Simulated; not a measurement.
# The (100) face of bcc Ta (8-atom slab): surface electronic structure, part 2 of 3

Wanted: the bands by layer, the work function or ionisation potential, and valence spectra of the (100) face of bcc Ta (8-atom slab). Spin–orbit coupling is left out of the bands unless a step names it.

DFT, PBEsol, plane-wave PAW, scalar-relativistic; PAW set soft_1.

So far, work function, upper face (eV): step 2 (relaxing the atoms) 3.87.

## Step 3: Bands by layer

This is the main run. States are solved along the surface zone's path and weighed by where they lie along the normal, since photoemission sees the top layers.

input.yaml reads:

```yaml
crystal:
  lattice:
    - [3.30256, 0.0, 0.0]
    - [0.0, 3.30256, 0.0]
    - [0.0, 0.0, 24.55896]
  atoms:
    - { symbol: Ta, position: [1.0, 1.0, 0.7256981381] }
    - { symbol: Ta, position: [0.5, 0.5, 0.6679971872] }
    - { symbol: Ta, position: [1.0, 1.0, 0.6014566311] }
    - { symbol: Ta, position: [0.5, 0.5, 0.533618687] }
    - { symbol: Ta, position: [1.0, 1.0, 0.466381313] }
    - { symbol: Ta, position: [0.5, 0.5, 0.3985433689] }
    - { symbol: Ta, position: [1.0, 1.0, 0.3320028128] }
    - { symbol: Ta, position: [0.5, 0.5, 0.2743018619] }
kpoints:
  mp_grid: { grid: [12, 12, 1] }
scf:
  occupations: { method: fermi_dirac, width: 0.05 }
  n_extra_bands: 10
hamiltonian:
  xc: pbesol
  pseudopotentials: { kind: paw, paw: { folder: soft_1 }, xc_functional: pbe }
output:
  forces: true
  write_potential: true
  volumetric_format: []
  dos:
    projected: true
    de: 0.05
    e_range: [-30, 12]
    method: { smearing: { sigma: 0.15, scheme: gaussian } }
  eigenstates:
    kpoints:
      - [0.5, 0.5, 0.0]
      - [0.475, 0.475, 0.0]
      - [0.45, 0.45, 0.0]
      - [0.425, 0.425, 0.0]
      - [0.4, 0.4, 0.0]
      - [0.375, 0.375, 0.0]
      # [... 40 more points ...]
      - [0.5, 0.42857143, 0.0]
      - [0.5, 0.46428571, 0.0]
    e_range: [-8.0, 4.0]
    unfold:
      supercell_matrix: [[1, 0, 0], [0, 1, 0], [0, 0, 1]]
      layers:
        axis: 3
        edges: [0.111429, 0.365273, 0.409028, 0.590972, 0.634727, 0.888571]
```

Started as:

```sh
> dft run input.yaml --threads 8 --pin off --max-ram 22528MiB --backend cpu --events-out ev --progress --plain --runs-dir out
```

Numbers of over 12 decimals in the logs are rounded to 6 here.

The log of the run:

```text
[...]
Crystal: 8 atoms, lattice volume = 267.862 Å³
Basis set: ecut = 420 eV, 5307 PW (Γ), exchange–correlation on 48×48×360 points (8 copies of the dense FFT grid, shifted against one another)
Bands: 62, of which v1, the nominal top of the filled ones, is band 52 counted from 1 (51 counted from 0)
Symmetry: 16 space group operations
[...]
k-points: 28 of 144
[...]
SCF iter   1: F=—  HF=-78461.922802 eV  |F-HF|=—  |Δ(HF+E_count)|=         —  Δρ=4.81e-2  dr2=9.24e1  ethr=3.10e-3  ⟨swp⟩=9.6  Hψ=8409  notcnv=0  defer=6
[...]
SCF iter  12: F=-78455.526379 eV  HF=-78455.526379 eV  |F-HF|=8.99e-9  |Δ(HF+E_count)|=   4.34e-9  Δρ=1.48e-6  dr2=1.22e-8  ethr=9.62e-11  ⟨swp⟩=23.5  Hψ=15975  notcnv=0
SCF 1 converged in 12 iterations: F = -78455.526379 eV  dr2 = 1.22e-8
[...]
NSCF: frozen V_eff on 48 k-points
[...]
SCF converged after 12 iterations
Free energy (F): -78455.526379 eV
[...]
Internal energy: -78455.458674 eV  (E = F + TS)
E sigma→0 (E₀):  -78455.492526 eV
Entropy (-TS):   -0.067706 eV (-8.463 meV/atom)
Fermi energy:    8.267987 eV
[...]
--- Forces (eV/Å), atoms counted from 1 ---
  atom   1  Ta     0.00000000     0.00000000    -0.03284122
  atom   2  Ta     0.00000000     0.00000000     0.04097911
  atom   3  Ta     0.00000000     0.00000000    -0.01997047
  atom   4  Ta    -0.00000000    -0.00000000    -0.49137450
  atom   5  Ta    -0.00000000    -0.00000000     0.49137450
  atom   6  Ta    -0.00000000     0.00000000     0.01997047
  atom   7  Ta     0.00000000     0.00000000    -0.04097911
  atom   8  Ta     0.00000000     0.00000000     0.03284122
  max |Σ_I F_I| component: 6.94e-18 eV/Å
--- Band table (eV; the first three rows and the last of 28) ---
  k-point 0: bands = [... 48 lower, 8.7794, 8.9011, 8.9011, 8.9029, 8.9029, 9.0354, 9.0354, 9.1657, ... 6 higher]
  k-point 1: bands = [... 48 lower, 8.3431, 8.6841, 8.6848, 8.7508, 8.8617, 9.1128, 9.2157, 9.2167, ... 6 higher]
  k-point 2: bands = [... 48 lower, 8.1026, 8.1111, 8.3547, 8.5951, 8.7629, 8.8387, 9.1292, 9.5215, ... 6 higher]
  k-point 27: bands = [... 48 lower, 7.3409, 7.3409, 8.0515, 8.0515, 9.1116, 9.1116, 10.4976, 10.4976, ... 6 higher]
```

Run time: 11 s. Hardware: 8 threads of Intel Xeon at 2.80GHz (Skylake/Cascade Lake), shared host; peak memory 1.3 GiB.

Numbers from this step:

```yaml
free_energy: -78455.5264 eV
energy_at_zero_smearing: -78455.4925 eV
smearing_term_ts: 0.06771 eV
fermi_energy: 8.268 eV
zero_of_energy: Fermi level
share_of_occupied_states_in_no_projected_shell: 0.0165 of the occupied states in the window
dos_at_the_fermi_level: 8.149 states/eV/cell
work_function_upper_face: 3.864 eV
work_function_lower_face: 3.864 eV
```

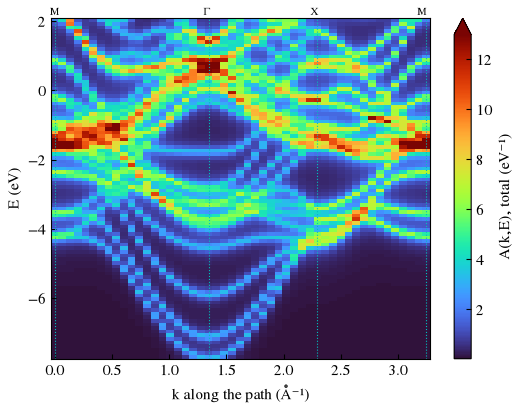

A(k,E), total over k along the path and E. Zero: Fermi level.

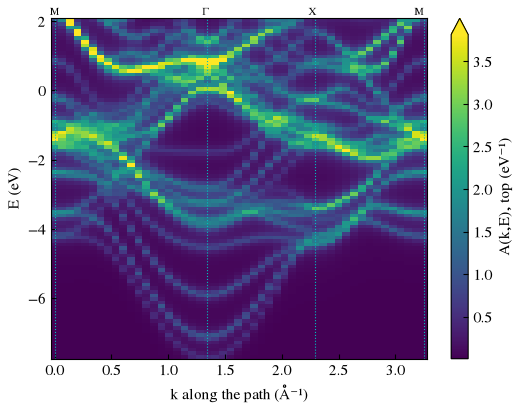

A(k,E), top over k along the path and E. Zero: Fermi level.

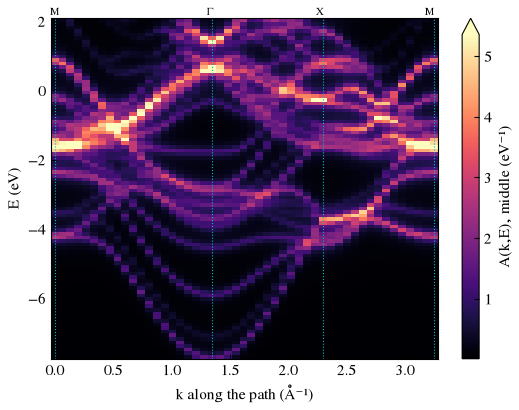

A(k,E), middle over k along the path and E. Zero: Fermi level.

Peaks of A(k,E) at the labelled points: for each region the eleven nearest the zero at most, each over 6 % of that point's highest, and the highest may be left out; weight and spread sum the levels within three half widths or 0.3 eV, so near peaks share levels. Peaks of the spectral function, the first 40 of 81 rows:

| point | weight on | E (eV) | A (1/eV) | weight near the peak | rms spread of levels (eV) |
| --- | --- | --- | --- | --- | --- |
| M | total | -4.22 | 6.536 | 2 | 0 |
| M | total | -3.56 | 6.658 | 2 | 0 |
| M | total | -2.38 | 6.918 | 2 | 0 |
| M | total | -1.64 | 15.67 | 8 | 0.108 |
| M | total | -1.44 | 16.86 | 10 | 0.15 |
| M | total | -0.94 | 7.774 | 2 | 0 |
| M | total | -0.22 | 6.8 | 2 | 0 |
| M | total | 0.84 | 6.594 | 2 | 0 |
| M | top | -4.22 | 1.085 | 0.323 | 0 |
| M | top | -3.56 | 2.056 | 0.627 | 0 |
| M | top | -2.38 | 2.035 | 0.602 | 0 |
| M | top | -1.42 | 4.357 | 2.314 | 0.139 |
| M | top | -1.28 | 3.833 | 1.907 | 0.088 |
| M | top | -0.94 | 2.556 | 0.674 | 0 |
| M | top | -0.22 | 1.553 | 0.45 | 0 |
| M | top | 0.84 | 0.895 | 0.258 | 0 |
| M | middle | -4.22 | 3.037 | 0.947 | 0 |
| M | middle | -3.56 | 0.927 | 0.253 | 0 |
| M | middle | -2.38 | 2.63 | 0.76 | 0 |
| M | middle | -1.64 | 8.225 | 3.361 | 0.096 |
| M | middle | -1.46 | 4.814 | 3.531 | 0.118 |
| M | middle | -0.92 | 2.086 | 0.543 | 0 |
| M | middle | -0.22 | 2.399 | 0.71 | 0 |
| M | middle | 0.84 | 3.894 | 1.208 | 0 |
| Γ | total | -4.54 | 3.479 | 1 | 0 |
| Γ | total | -3.78 | 5.951 | 3 | 0.111 |
| Γ | total | -3.28 | 6.644 | 2 | 0.029 |
| Γ | total | -2.9 | 4.995 | 2 | 0.07 |
| Γ | total | -2.8 | 4.835 | 2 | 0.07 |
| Γ | total | -1.78 | 3.379 | 1 | 0 |
| Γ | total | -0.32 | 4.081 | 1 | 0 |
| Γ | total | 0.04 | 7.453 | 2 | 0.014 |
| Γ | total | 0.64 | 18.16 | 10 | 0.145 |
| Γ | total | 1.42 | 12.13 | 4 | 0.036 |
| Γ | top | -5.9 | 0.982 | 0.3 | 0 |
| Γ | top | -4.54 | 0.829 | 0.235 | 0 |
| Γ | top | -3.8 | 1.795 | 0.818 | 0.099 |
| Γ | top | -3.26 | 1.844 | 0.547 | 0.023 |
| Γ | top | -2.8 | 1.234 | 0.473 | 0.069 |
| Γ | top | -1.78 | 0.581 | 0.165 | 0 |

The DOS has structure finer than the step of the table below, so its rows give means over 1 eV, whole bins alone (the curve runs from -9.57 to 1.82 eV). Peaks (eV: height): total -3.2: 8.33, -1.6: 13.6, -0.9: 13.1, 0.6: 10.8; Ta 5d -3.1: 6.59, -1.6: 13.0, -0.9: 11.8, 0.6: 9.49; Ta 6s -5.5: 1.43, -4.3: 2.21, -3.3: 1.81, -0.1: 0.973; Ta 6p* -0.9: 0.549, -0.4: 0.646, 0.6: 0.813, 1.6: 0.792.

* holds the states left over by the projection beside any projected weight of its own. DOS against E, zero at the Fermi level; means over each step; values in states/eV/cell:

| E (eV) | total | Ta 5d | Ta 6s | Ta 6p* |
| --- | --- | --- | --- | --- |
| -9 | 0 | 0 | 0 | 0 |
| -8 | 0.0744 | 1.8e-4 | 0.0734 | 8.1e-4 |
| -7 | 0.494 | 0.00944 | 0.474 | 0.0107 |
| -6 | 0.904 | 0.0686 | 0.807 | 0.0278 |
| -5 | 1.72 | 0.453 | 1.21 | 0.0516 |
| -4 | 5.11 | 3.27 | 1.75 | 0.0928 |
| -3 | 7.55 | 6.12 | 1.29 | 0.149 |
| -2 | 7.47 | 7.01 | 0.283 | 0.174 |
| -1 | 11.5 | 10.6 | 0.539 | 0.401 |
| 0 | 8.56 | 7.23 | 0.751 | 0.575 |
| 1 | 7.37 | 6.34 | 0.470 | 0.558 |

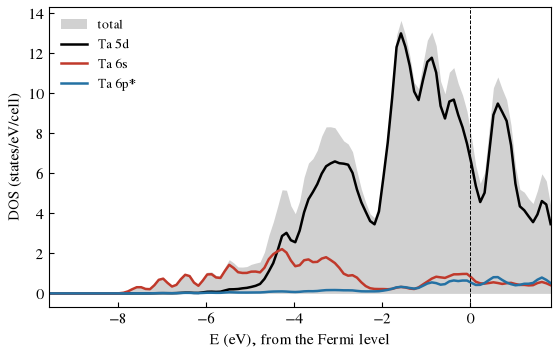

DOS, plotted against E.

This run's widths, added to any smearing of the DOS itself: Gaussian 0.2 eV, Lorentzian 0.05 eV plus 0.05 an eV of depth. Intensity against binding energy, zero at the Fermi level; values in % of the maximum within 13 eV:

| binding energy (eV) | 21.2 eV | 100 eV | 150 eV | 1486.7 eV | 9251.7 eV |
| --- | --- | --- | --- | --- | --- |
| -1 | 0.963 | 0.969 | 1.02 | 0.984 | 1.05 |
| 0 | 35.2 | 35.0 | 37.0 | 36.1 | 38.6 |
| 1 | 94.7 | 94.5 | 95.9 | 95.3 | 97.0 |
| 2 | 52.3 | 53.4 | 53.5 | 52.2 | 52.8 |
| 3 | 53.1 | 53.8 | 58.6 | 55.0 | 61.2 |
| 4 | 25.7 | 26.9 | 33.0 | 28.2 | 36.5 |
| 5 | 4.73 | 5.94 | 10.2 | 6.46 | 12.6 |
| 6 | 1.30 | 2.19 | 5.14 | 2.49 | 6.72 |
| 7 | 0.495 | 1.06 | 2.92 | 1.25 | 3.96 |
| 8 | 0.250 | 0.354 | 0.706 | 0.394 | 0.909 |
| 9 | 0.166 | 0.192 | 0.281 | 0.202 | 0.331 |

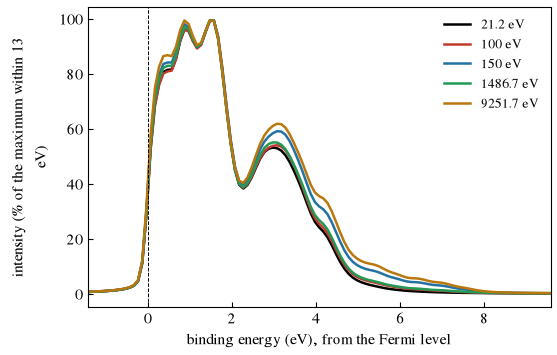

Intensity, plotted against binding energy.

Maxima picked by a test of local sharpness, so broad peaks and shoulders can be missing; peaks within 0.45 eV of a curve's cut are left out. Valence peaks, by row:

| photon energy (eV) | binding energy (eV) | height (% of the maximum within 13 eV) | main shell | its share (%) |
| --- | --- | --- | --- | --- |
| 21.2 | 3 | 53.15 | Ta 5d | 99.79 |
| 21.2 | 1.55 | 100 | Ta 5d | 99.88 |
| 21.2 | 0.9 | 96.51 | Ta 5d | 99.78 |
| 100 | 3.05 | 54.01 | Ta 5d | 96.57 |
| 100 | 1.55 | 100 | Ta 5d | 99.43 |
| 100 | 0.9 | 96.44 | Ta 5d | 98.82 |
| 150 | 3.1 | 59.18 | Ta 5d | 86.78 |
| 150 | 1.55 | 100 | Ta 5d | 97.82 |
| 150 | 0.9 | 98.34 | Ta 5d | 95.58 |
| 150 | 0.45 | 84.27 | Ta 5d | 93.52 |
| 1487 | 3 | 55.09 | Ta 5d | 96.1 |
| 1487 | 1.55 | 100 | Ta 5d | 99.3 |
| 1487 | 0.9 | 97.32 | Ta 5d | 98.59 |
| 1487 | 0.45 | 83.01 | Ta 5d | 97.9 |
| 9252 | 3.1 | 61.9 | Ta 5d | 82.99 |
| 9252 | 1.55 | 100 | Ta 5d | 97.06 |
| 9252 | 0.9 | 99.64 | Ta 5d | 94.18 |
| 9252 | 0.45 | 86.98 | Ta 5d | 91.47 |

The planar mean, electrostatic potential oscillates, so the rows of the table below give means over windows of 1.64 Å about each position, cut where the curve ends. Its maxima inside the range that stand out by 2 % of the span (Å: eV): 7.5: -10.4, 9.0: -7.10, 10.6: -6.54, 12.3: -6.61, 13.9: -6.54, 15.6: -7.10, 17.1: -10.4. Its minima: 6.8: -12.9, 8.0: -12.5, 9.8: -12.2, 11.5: -12.0, 13.1: -12.0, 14.7: -12.2, 16.5: -12.5, 17.7: -12.9.

From the Fermi level. Planar mean, electrostatic potential against z; means over each step:

| z (Å) | planar mean, electrostatic potential (eV) |
| --- | --- |
| 0.82 | 3.86 |
| 2.46 | 3.86 |
| 4.10 | 3.64 |
| 5.74 | -2.32 |
| 7.38 | -11.7 |
| 9.02 | -9.79 |
| 10.66 | -9.40 |
| 12.30 | -9.42 |
| 13.94 | -9.41 |
| 15.58 | -9.79 |
| 17.22 | -11.7 |
| 18.86 | -1.96 |
| 20.50 | 3.66 |
| 22.14 | 3.86 |
| 23.78 | 3.86 |

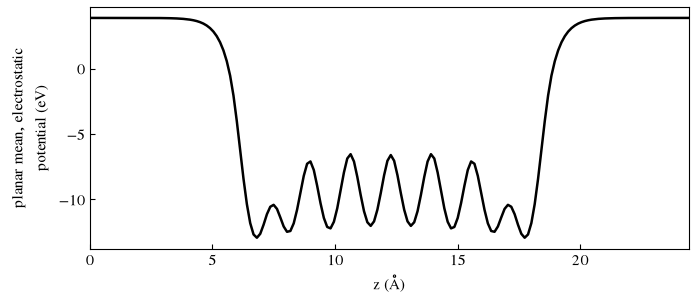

Planar mean, electrostatic potential against z.

Shapes are the site's partial DOS without matrix elements, which overweights lines from ligand s bands. Table of intensity, Ta L-beta5 by emission energy less the core level's binding energy, zero at the Fermi level; read off at these points:

| emission energy less the core level's binding energy (eV) | intensity, Ta L-beta5 (% of the unpolarised maximum) |
| --- | --- |
| -9.50 | 12.2 |
| -9.00 | 13.9 |
| -8.50 | 15.9 |
| -8.00 | 18.4 |
| -7.50 | 21.5 |
| -7.00 | 25.3 |
| -6.50 | 29.9 |
| -6.00 | 35.7 |
| -5.50 | 42.6 |
| -5.00 | 50.7 |
| -4.50 | 59.7 |
| -4.00 | 69.3 |
| -3.50 | 78.7 |
| -3.00 | 87.2 |
| -2.50 | 94.2 |
| -2.00 | 98.7 |
| -1.58 | 100.0 |
| -1.50 | 99.9 |
| -1.00 | 97.1 |
| -0.50 | 90.2 |
| 0.00 | 80.2 |
| 0.50 | 68.8 |
| 1.00 | 57.6 |

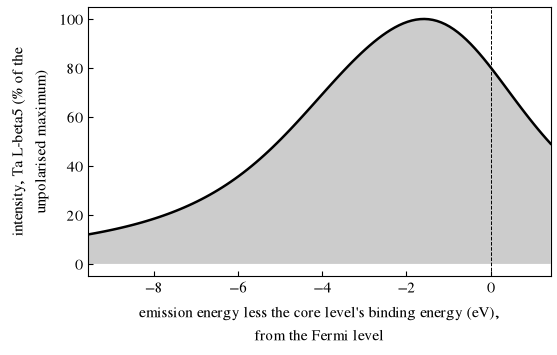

Intensity, Ta L-beta5, plotted against emission energy less the core level's binding energy.

Shapes are the site's partial DOS without matrix elements, which overweights lines from ligand s bands. Emission peaks, by row:

| line | energy (eV) | height (%) |
| --- | --- | --- |
| Ta L-beta5 | -1.6 | 100 |

The spectra weight each projected shell by its atomic cross section (Dirac–Hartree–Slater) and angular factor, for unpolarised light with the analyser at 54.7° from the beam. Broadening, on top of any smearing of the DOS itself: a Gaussian of 0.2 eV and a Lorentzian of 0.05 eV plus 0.05 times the binding energy (full widths), Fermi edge at 20 K. Each atom is damped by exp[−depth/(λ cos θ)], θ = 0° from the normal, λ from the universal curve. The files freeze Ta 4f, so the spectra stop above those lines. Curves are cut 10 eV under the photon energy, above any shell that the free atom's threshold puts out of reach, or at the lower edge of the window: 9.6 eV at 21.2 eV, 9.6 eV at 100 eV, 9.6 eV at 150 eV, 9.6 eV at 1486.7 eV and 9.6 eV at 9251.7 eV. A star in tables and legends marks shells that hold the states left over by the projection (1.7 % of the filled ones), a stand-in for orbitals that the files don't project on. Dipole terms alone, which is rough above 3 keV; no background, satellites or final-state effects.

Share of each shell in the spectrum's area (%), by photon energy:

| shell | 21.2 eV | 100 eV | 150 eV | 1486.7 eV | 9251.7 eV |
| --- | --- | --- | --- | --- | --- |
| Ta 6s | 0.1 | 3.1 | 11.6 | 3.8 | 15.3 |
| Ta 5d | 99.7 | 96.7 | 87.8 | 95.9 | 83.9 |

Regions along c: top from 15.6 to 21.8 Å, middle from 10.0 to 14.5 Å.

States with weight above 0.08 nearest the zero at M of the zone, within the window kept, -7.7 to 2.1 eV (levels that the program groups as degenerate share a row):

| E (eV) | weight, total | weight, top | weight, middle |
| --- | --- | --- | --- |
| -3.56 | 2.00 | 0.63 | 0.25 |
| -2.38 | 2.00 | 0.60 | 0.76 |
| -1.66 | 2.00 | 0.29 | 0.90 |
| -1.65 | 2.00 | 0.12 | 1.49 |
| -1.45 | 2.00 | 0.45 | 0.65 |
| -1.43 | 2.00 | 0.62 | 0.32 |
| -1.26 | 2.00 | 0.84 | 0.17 |
| -0.93 | 2.00 | 0.67 | 0.54 |
| -0.22 | 2.00 | 0.45 | 0.71 |
| 0.84 | 2.00 | 0.26 | 1.21 |

States with weight above 0.08 nearest the zero at Γ of the zone, within the window kept, -7.7 to 2.1 eV (levels that the program groups as degenerate share a row):

| E (eV) | weight, total | weight, top | weight, middle |
| --- | --- | --- | --- |
| -0.32 | 1.00 | 0.19 | 0.31 |
| 0.02 | 1.00 | 0.49 | 0.01 |
| 0.05 | 1.00 | 0.48 | 0.01 |
| 0.43 | 1.00 | 0.34 | 0.16 |
| 0.51 | 1.00 | 0.41 | 0.05 |
| 0.63 | 2.00 | 0.12 | 1.50 |
| 0.64 | 2.00 | 0.35 | 0.76 |
| 0.77 | 2.00 | 0.78 | 0.14 |
| 0.90 | 2.00 | 0.82 | 0.23 |
| 1.36 | 1.00 | 0.28 | 0.40 |

States with weight above 0.08 nearest the zero at X of the zone, within the window kept, -7.7 to 2.1 eV (levels that the program groups as degenerate share a row):

| E (eV) | weight, total | weight, top | weight, middle |
| --- | --- | --- | --- |
| -3.40 | 2.00 | 0.89 | 0.16 |
| -1.61 | 2.00 | 0.51 | 0.67 |
| -1.39 | 2.00 | 0.58 | 0.43 |
| -1.28 | 2.00 | 0.65 | 0.25 |
| -1.05 | 2.00 | 0.56 | 0.49 |
| -0.30 | 2.00 | 0.48 | 0.99 |
| -0.23 | 2.00 | 0.51 | 0.88 |
| 0.73 | 2.00 | 0.39 | 0.84 |
| 0.85 | 2.00 | 0.37 | 0.72 |
| 1.68 | 2.00 | 0.36 | 0.83 |

The largest force component on a free atom is 0.041 eV/Å, a little over the usual target of 0.03 eV/Å. At the Fermi level the DOS is 8.15 states/eV a cell, and on the broadened curves Ta 5d holds 83 % of the total there.

[end of part 2 of 3]

[Logs are printed without paths, hosts, clocks, repeated set-up lines and the standing remarks that a program may print on its own settings, such as how far it seeks lower states.]

[Hosts, paths, dates, database ids (printed as entryN), source tags and the programs' standing remarks are cut or masked in the printed files.]

[Maps of the electrostatic potential energy from the program leave out the sawtooth potential of an applied field or a dipole correction, so their vacuum need not be flat; work functions include it.]
